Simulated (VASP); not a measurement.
# Gap of Ga2O3, level by level

Aim: compute the gap of Ga2O3 from the cheapest level upwards and hold each value against experiment. The levels: LDA, PBE, r2SCAN, TB-mBJ, AM05, SCAN, HSE06 and PBE + SOC. LASPH is on for some levels and off for others; the table marks which. The start is a cell from a database of measured crystal structures.

Program: VASP 6.6.1. Level of theory: LDA; plane waves and PAW (Ga_d, O), in the first sound run; inputs show where later runs differ. Results are calculated unless marked as measured.

Experimental background.

“Cd acceptors in Ga2O3, an atomistic view” (2019, arxiv:1908.09569) quotes from earlier work for Ga2O3, beta, monoclinic (bulk crystal): band gap (experimental band gap) 4.85 eV [literature value quoted in passing for comparison with DFT; polarization and direct or …].

## 1. Set-up

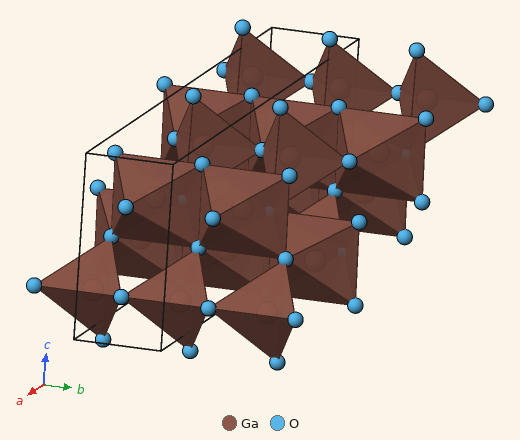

Start, viewed slightly off an axis; gallium brown, oxygen blue. 1×2×1 cells are drawn. This picture shows the conventional cell, with its axes. Some periodic images of atoms are drawn too.

Structure file:

```cif
data_structure
_symmetry_space_group_name_H-M 'P 1'
_symmetry_Int_Tables_number 1
_cell_length_a 6.2930
_cell_length_b 6.2930
_cell_length_c 5.7981
_cell_angle_alpha 103.414
_cell_angle_beta 103.414
_cell_angle_gamma 27.928
_cell_volume 104.42
loop_
_atom_site_label
_atom_site_type_symbol
_atom_site_fract_x
_atom_site_fract_y
_atom_site_fract_z
_atom_site_occupancy
Ga1 Ga 0.09050 0.09050 0.79460 1
Ga2 Ga 0.90950 0.90950 0.20540 1
Ga3 Ga 0.65866 0.65866 0.31402 1
Ga4 Ga 0.34134 0.34134 0.68598 1
O5 O 0.16450 0.16450 0.10980 1
O6 O 0.83550 0.83550 0.89020 1
O7 O 0.17330 0.17330 0.56320 1
O8 O 0.82670 0.82670 0.43680 1
O9 O 0.49590 0.49590 0.25660 1
O10 O 0.50410 0.50410 0.74340 1
```

## 2. Bands with LDA, k 5×5×3

Levels along the symmetry lines show where the bands peak and cross; KPOINTS_OPT computes them in the converged potential. LDA, the lowest rung, knows the local density alone.

Contents of INCAR:

```
SYSTEM = Ga2O3
PREC = Accurate
ENCUT = 520
EDIFF = 1E-06
NELM = 100
ISMEAR = 0
SIGMA = 0.02
LREAL = .FALSE.
ALGO = Normal
GGA = CA
NBANDS = 68
LORBIT = 11
LWAVE = .FALSE.
LCHARG = .FALSE.
KPAR = 8
```

Contents of POSCAR:

```
Ga2O3
1.0
    6.1070000000     -1.5185500000      0.0000000000
    6.1070000000      1.5185500000      0.0000000000
   -1.3859888959      0.0000000000      5.6300087380
Ga O
4 6
Direct
    0.0905000000      0.0905000000      0.7946000000
    0.9095000000      0.9095000000      0.2054000000
    0.6586600000      0.6586600000      0.3140200000
    0.3413400000      0.3413400000      0.6859800000
    0.1645000000      0.1645000000      0.1098000000
    0.8355000000      0.8355000000      0.8902000000
    0.1733000000      0.1733000000      0.5632000000
    0.8267000000      0.8267000000      0.4368000000
    0.4959000000      0.4959000000      0.2566000000
    0.5041000000      0.5041000000      0.7434000000
```

Contents of KPOINTS:

```
Automatic mesh
0
Gamma
5 5 3
0 0 0
```

Contents of KPOINTS_OPT:

```
Line mode
12
Line-mode
Reciprocal
  0.00000000   0.50000000   0.00000000 X
  0.00000000   0.00000000   0.00000000 GAMMA

  0.00000000   0.00000000   0.00000000 GAMMA
  0.00000000   0.00000000  -0.50000000 Y

  0.00000000   0.50000000  -0.50000000 L
  0.00000000   0.00000000   0.00000000 GAMMA

  0.00000000   0.00000000   0.00000000 GAMMA
 -0.50000000  -0.50000000   0.50000000 Z

 -0.50000000   0.00000000   0.50000000 N
  0.00000000   0.00000000   0.00000000 GAMMA

  0.00000000   0.00000000   0.00000000 GAMMA
 -0.50000000  -0.50000000   0.00000000 M

 -0.50000000   0.00000000   0.00000000 R
  0.00000000   0.00000000   0.00000000 GAMMA
```

PAW data sets: Ga_d and O (PBE family, release 64).

Started as:

```bash
$ mpirun -np 8 vasp_std
```

Log:

```text
[banner, memory and clock lines left out]
running    8 mpi-ranks, on    1 nodes
 distrk:  each k-point on    1 cores,    8 groups
 distr:  one band on    1 cores,    1 groups

 POSCAR found type information on POSCAR GaO
 POSCAR found :  2 types and      10 ions
|                                                                             |
|           W    W    AA    RRRRR   N    N  II  N    N   GGGG   !!!           |
|           W    W   A  A   R    R  NN   N  II  NN   N  G    G  !!!           |
|           W    W  A    A  R    R  N N  N  II  N N  N  G       !!!           |
|           W WW W  AAAAAA  RRRRR   N  N N  II  N  N N  G  GGG   !            |
|           WW  WW  A    A  R   R   N   NN  II  N   NN  G    G                |
|           W    W  A    A  R    R  N    N  II  N    N   GGGG   !!!           |
|                                                                             |
|     For optimal performance we recommend to set                             |
|       NCORE = 2 up to number-of-cores-per-socket                            |
|     NCORE specifies how many cores store one orbital (NPAR=cpu/NCORE).      |
|     This setting can greatly improve the performance of VASP for DFT.       |
|     The default, NCORE=1 might be grossly inefficient on modern             |
|     multi-core architectures or massively parallel machines. Do your        |
|     Unfortunately you need to use the default for GW and RPA                |
|     calculations (for HF NCORE is supported but not extensively tested      |
|     yet).                                                                   |
|                                                                             |

|                                                                             |
|               ----> ADVICE to this user running VASP <----                  |
|                                                                             |
|     You enforced a specific xc type in the INCAR file but a different       |
|     [... a line on the potential file left out ...]
|     I HOPE YOU KNOW WHAT YOU ARE DOING!                                     |
|                                                                             |

 LDA part: xc-table for (Slater(with rela. corr.)+CA(PZ))
 , standard interpolation
 POSCAR, INCAR and KPOINTS ok, starting setup
 FFT: planning ... GRIDC
 FFT: planning ... GRID_SOFT
 FFT: planning ... GRID
 WAVECAR not read
 entering main loop
       N       E                     dE             d eps       ncg     rms          rms(c)
DAV:   1     0.113339294419E+04    0.11334E+04   -0.36290E+04  4108   0.237E+03
DAV:   2     0.165381371972E+03   -0.96801E+03   -0.85346E+03  3264   0.657E+02
DAV:   3    -0.597849824049E+02   -0.22517E+03   -0.21536E+03  3780   0.218E+02
DAV:   4    -0.764351423560E+02   -0.16650E+02   -0.16437E+02  3804   0.635E+01
DAV:   5    -0.769346963432E+02   -0.49955E+00   -0.49886E+00  4104   0.118E+01    0.162E+01
DAV:   6    -0.687228052208E+02    0.82119E+01   -0.14712E+01  5600   0.510E+01    0.463E+00
DAV:   7    -0.687622812333E+02   -0.39476E-01   -0.27861E+00  3532   0.805E+00    0.338E+00
DAV:   8    -0.686613051014E+02    0.10098E+00   -0.55292E-01  4792   0.441E+00    0.172E+00
DAV:   9    -0.686119082569E+02    0.49397E-01   -0.11045E-01  4504   0.338E+00    0.241E-01
DAV:  10    -0.686131419323E+02   -0.12337E-02   -0.18758E-02  3740   0.667E-01    0.968E-02
DAV:  11    -0.686132006137E+02   -0.58681E-04   -0.65888E-04  4316   0.263E-01    0.416E-02
DAV:  12    -0.686131885319E+02    0.12082E-04   -0.10784E-04  4236   0.199E-01    0.117E-02
DAV:  13    -0.686131911327E+02   -0.26008E-05   -0.34800E-05  3840   0.336E-02    0.677E-03
DAV:  14    -0.686131910534E+02    0.79206E-07   -0.21559E-06  2568   0.113E-02
   1 F= -.68613191E+02 E0= -.68613191E+02  d E =-.204883E-39
 Start KPOINTS_OPT (optional k-point list driver)
k-point batch [1-24\84]
       N       E                     dE             ncg
DAV:   1     0.165161168136E+05   -0.11482E+05     4160
DAV:   2    -0.628281781547E+04   -0.22799E+05     3288
DAV:   3    -0.114034548702E+05   -0.51206E+04     3840
DAV:   4    -0.117835382674E+05   -0.38008E+03     3760
DAV:   5    -0.117948979568E+05   -0.11360E+02     4248
DAV:   6    -0.117952229885E+05   -0.32503E+00     3840
DAV:   7    -0.117952390366E+05   -0.16048E-01     4836
DAV:   8    -0.117952391173E+05   -0.80724E-04     3816
DAV:   9    -0.117952391185E+05   -0.11793E-05     2656
DAV:  10    -0.117952391187E+05   -0.25664E-06     2244
[...]
k-point batch [73-84\84]
       N       E                     dE             ncg
DAV:   1     0.139885716197E+05   -0.12710E+05     2076
DAV:   2     0.268987875825E+04   -0.11299E+05     1640
DAV:   3     0.105083070310E+03   -0.25848E+04     1928
DAV:   4    -0.871439944574E+02   -0.19223E+03     1868
DAV:   5    -0.929559749613E+02   -0.58120E+01     2100
DAV:   6    -0.931385054198E+02   -0.18253E+00     1964
DAV:   7    -0.931477692989E+02   -0.92639E-02     2368
DAV:   8    -0.931478155760E+02   -0.46277E-04     1968
DAV:   9    -0.931478162062E+02   -0.63025E-06     1400
```

Elapsed: 2.1 min, on 8 MPI ranks of Intel Xeon Platinum 8488C (Sapphire Rapids), shared host; peak memory 3.4 GiB; 16 min of CPU time.

Lines that name or quote the potential files are left out of all logs, and their timing lines are given in words.

Parts of OUTCAR (step 2):

```text
ion  position               nearest neighbor table
   1  0.090  0.090  0.795-  10 1.83  10 1.83   5 1.83   7 1.86
   2  0.910  0.910  0.205-   9 1.83   9 1.83   6 1.83   8 1.86
   3  0.659  0.659  0.314-   9 1.94   5 1.94   5 1.94   8 2.01   7 2.07   7 2.07
   4  0.341  0.341  0.686-  10 1.94   6 1.94   6 1.94   7 2.01   8 2.07   8 2.07
   5  0.164  0.164  0.110-   1 1.83   3 1.94   3 1.94
   6  0.836  0.836  0.890-   2 1.83   4 1.94   4 1.94
   7  0.173  0.173  0.563-   1 1.86   4 2.01   3 2.07   3 2.07
   8  0.827  0.827  0.437-   2 1.86   3 2.01   4 2.07   4 2.07
   9  0.496  0.496  0.257-   2 1.83   2 1.83   3 1.94
  10  0.504  0.504  0.743-   1 1.83   1 1.83   4 1.94

  LATTYP: Found a base centered monoclinic cell.
 ALAT       =    12.2140000000
 B/A-ratio  =     0.2486572785
 C/A-ratio  =     0.4747093499
 COS(beta)  =    -0.2390419096

 Subroutine GETGRP returns: Found  4 space group operations
 (whereof  4 operations were pure point group operations)

The static configuration has the point symmetry C_2h.

 Found     24 irreducible k-points:

   k-points           NKPTS =     24   k-points in BZ     NKDIM =     24   number of bands    NBANDS=     68

   dimension x,y,z NGX =    48 NGY =   48 NGZ =   48
   dimension x,y,z NGXF=    96 NGYF=   96 NGZF=   96

   ENCUT  =  520.0 eV  38.22 Ry    6.18 a.u.  11.70 11.70 10.78*2*pi/ulx,y,z

   NELECT =      88.0000    total number of electrons

 k-points in reciprocal lattice and weights: Automatic mesh
   0.00000000  0.00000000  0.00000000       0.013
   0.20000000 -0.00000000 -0.00000000       0.053
   0.40000000 -0.00000000 -0.00000000       0.053
   0.20000000  0.20000000 -0.00000000       0.027
   0.40000000  0.20000000 -0.00000000       0.053
  -0.40000000  0.20000000  0.00000000       0.053
  -0.20000000  0.20000000  0.00000000       0.027
   0.40000000  0.40000000 -0.00000000       0.027
  -0.40000000  0.40000000  0.00000000       0.027
[...]
-0.20000000 -0.40000000  0.33333333       0.053
  -0.20000000 -0.20000000  0.33333333       0.027

 average (electrostatic) potential at core
       1 -64.0746       2 -64.0746       3 -63.9043       4 -63.9043       5 -69.6262
       6 -69.6262       7 -70.0443       8 -70.0443       9 -69.9152      10 -69.9152

 E-fermi :   3.6924

 k-point     1 :       0.0000    0.0000    0.0000
  band No.  band energies     occupation
    ...
     40       2.8449      2.00000
     41       2.8615      2.00000
     42       3.0467      2.00000
     43       3.2430      2.00000
     44       3.5106      2.00000
     45       5.8729      0.00000
     46       9.0881      0.00000
     47      10.0744      0.00000
     48      10.1621      0.00000
     49      11.1295      0.00000
    ...

 k-point     2 :       0.2000   -0.0000   -0.0000
  band No.  band energies     occupation
    ...
     40       2.3629      2.00000
     41       2.5078      2.00000
     42       2.8339      2.00000
     43       3.0706      2.00000
     44       3.5000      2.00000
     45       7.5853      0.00000
     46       9.6018      0.00000
     47      10.4387      0.00000
     48      11.2204      0.00000
     49      11.7456      0.00000
    ...

 k-point     3 :       0.4000   -0.0000   -0.0000
  band No.  band energies     occupation
    ...
     40       2.2726      2.00000
     41       2.6673      2.00000
     42       2.7988      2.00000
     43       2.9509      2.00000
     44       3.4328      2.00000
     45       9.2087      0.00000
     46       9.8280      0.00000
     47      10.1070      0.00000
     48      10.9348      0.00000
     49      11.9798      0.00000
    ...

  Total       -1.7112032     -1.6286070     -2.0590352      0.0000000      0.0000000     -0.0013492
  in kB      -26.2552455    -24.9879591    -31.5920839      0.0000000      0.0000000     -0.0207016
  external PRESSURE =     -27.6117628 kB  Pullay stress =       0.0000000 kB

  energy-cutoff  :      520.00
  volume of cell :      104.42
      direct lattice vectors                 reciprocal lattice vectors
     6.107000000 -1.518550000  0.000000000     0.081873260 -0.329261467  0.020155462
     6.107000000  1.518550000  0.000000000     0.081873260  0.329261467  0.020155462
    -1.385988896  0.000000000  5.630008738     0.000000000  0.000000000  0.177619618

 POSITION                                       TOTAL-FORCE (eV/Angst)
 -----------------------------------------------------------------------------------
      0.00406      0.00000      4.47360         0.040509      0.000000      0.054508
     10.82395      0.00000      1.15640        -0.040509      0.000000     -0.054508
      7.60965      0.00000      1.76794        -0.015213      0.000000      0.043318
      3.21837      0.00000      3.86207         0.015213      0.000000     -0.043318
      1.85702      0.00000      0.61817        -0.037743      0.000000     -0.035721
      8.97099      0.00000      5.01183         0.037743      0.000000      0.035721
      1.33610      0.00000      3.17082         0.050319      0.000000     -0.052503
      9.49191      0.00000      2.45919        -0.050319      0.000000      0.052503
      5.70128      0.00000      1.44466         0.081535      0.000000     -0.000450
      5.12673      0.00000      4.18535        -0.081535      0.000000      0.000450
 -----------------------------------------------------------------------------------
    total drift:                                0.000000      0.000000      0.000000

  FREE ENERGIE OF THE ION-ELECTRON SYSTEM (eV)
  ---------------------------------------------------
  free  energy   TOTEN  =       -68.6131910534 eV

  energy  without entropy=      -68.6131910534  energy(sigma->0) =      -68.61319105

 total charge
# of ion       s       p       d       tot
------------------------------------------
    1        0.737   0.878  10.284  11.899
    2        0.737   0.878  10.284  11.899
    3        0.666   0.736  10.263  11.665
    4        0.666   0.736  10.263  11.665
    5        1.539   3.494   0.000   5.033
    6        1.539   3.494   0.000   5.033
    7        1.544   3.485   0.000   5.029
    8        1.544   3.485   0.000   5.029
    9        1.536   3.527   0.000   5.062
   10        1.536   3.527   0.000   5.062
--------------------------------------------------
tot         12.045  24.237  41.094  77.376

[... 3 further parts left out ...]
```

Spin-orbit coupling is off here; it would split degenerate levels. The PAW data sets were made with PBE, though LDA sets exist; this is a small mismatch. At this level the cell is under a tension of 2.8 GPa, so at these settings it is away from equilibrium.

This step gave:

```yaml
scf_cycles: 14
electrons: 88
bands: 68
irreducible_k_points: 24
symmetry_operations: 4
free_energy_toten: -68.6132 eV
fermi_energy: 3.692 eV
pressure: -2.761 GPa
metallic: no
least_gap_on_mesh_and_path: 2.347 eV
least_direct_gap_on_mesh_and_path: 2.362 eV
valence_top_at_k: -0.5, -0.5, 0.5
conduction_bottom_at_k: 0, 0, 0
least_direct_gap_at_k: 0, 0, 0
```

The electronic bands at the labelled points (eV, zero at the valence-band top; v1 is the highest filled band, c1 the lowest empty one):

```csv
point,v4,v3,v2,v1,c1,c2,c3,c4
X,-0.77,-0.73,-0.46,-0.11,5.48,6.39,7.10,7.33
Γ,-0.66,-0.48,-0.28,-0.02,2.35,5.56,6.55,6.64
Y,-0.67,-0.63,-0.50,-0.30,4.70,4.82,6.61,7.06
jump to L,-1.13,-1.06,-0.75,-0.65,6.77,6.80,7.69,7.88
Γ,-0.66,-0.48,-0.28,-0.02,2.35,5.56,6.55,6.64
Z,-0.65,-0.61,-0.60,0.00,5.11,5.21,6.15,6.43
jump to N,-1.13,-1.06,-0.75,-0.65,6.77,6.80,7.69,7.88
Γ,-0.66,-0.48,-0.28,-0.02,2.35,5.56,6.55,6.64
M,-0.68,-0.67,-0.42,-0.15,4.48,4.75,5.62,6.46
jump to R,-0.77,-0.73,-0.46,-0.11,5.48,6.39,7.10,7.33
Γ,-0.66,-0.48,-0.28,-0.02,2.35,5.56,6.55,6.64
```

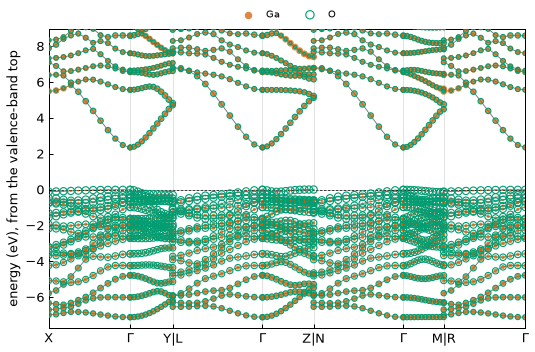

Electronic bands along the path; dots are coloured as in the legend, and their area grows with the weight.

Force by atom:

```csv
atom,x (eV/Å),y (eV/Å),z (eV/Å),size
Ga1,0.0405,0.0000,0.0545,0.0679
Ga2,-0.0405,0.0000,-0.0545,0.0679
Ga3,-0.0152,0.0000,0.0433,0.0459
Ga4,0.0152,0.0000,-0.0433,0.0459
O5,-0.0377,0.0000,-0.0357,0.0520
O6,0.0377,0.0000,0.0357,0.0520
O7,0.0503,0.0000,-0.0525,0.0727
O8,-0.0503,0.0000,0.0525,0.0727
O9,0.0815,0.0000,-0.0004,0.0815
O10,-0.0815,0.0000,0.0004,0.0815
```

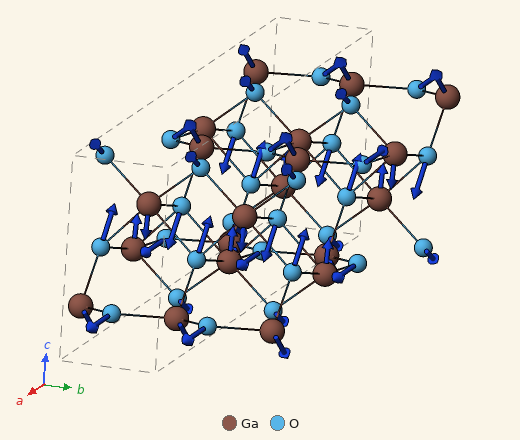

Force as arrows, the longest 0.0815 eV/Å. 1×2×1 conventional cells are drawn. Some periodic images of atoms are drawn too.

The gap is 2.35 eV, indirect. The direct gap lies only 0.015 eV higher. The gap lies -2.50 eV from the measured 4.85 eV.

(Part 1 of 4 ends here.)

[Lines on the potential files, build, host, timing and source positions are cut from VASP's logs without a mark.]

[Logs are printed without paths, hosts, clocks, repeated set-up lines and the standing remarks that a program may print on its own settings, such as how far it seeks lower states.]

[Hosts, paths, dates, database ids (printed as entryN), source tags and the programs' standing remarks are cut or masked in the printed files.]

[A measured line is paired with the nearest computed mode of its activity, which favours agreement.]

[In band tables of VASP the shares of atoms and orbitals are scaled to a sum of 1 inside the atoms' spheres.]
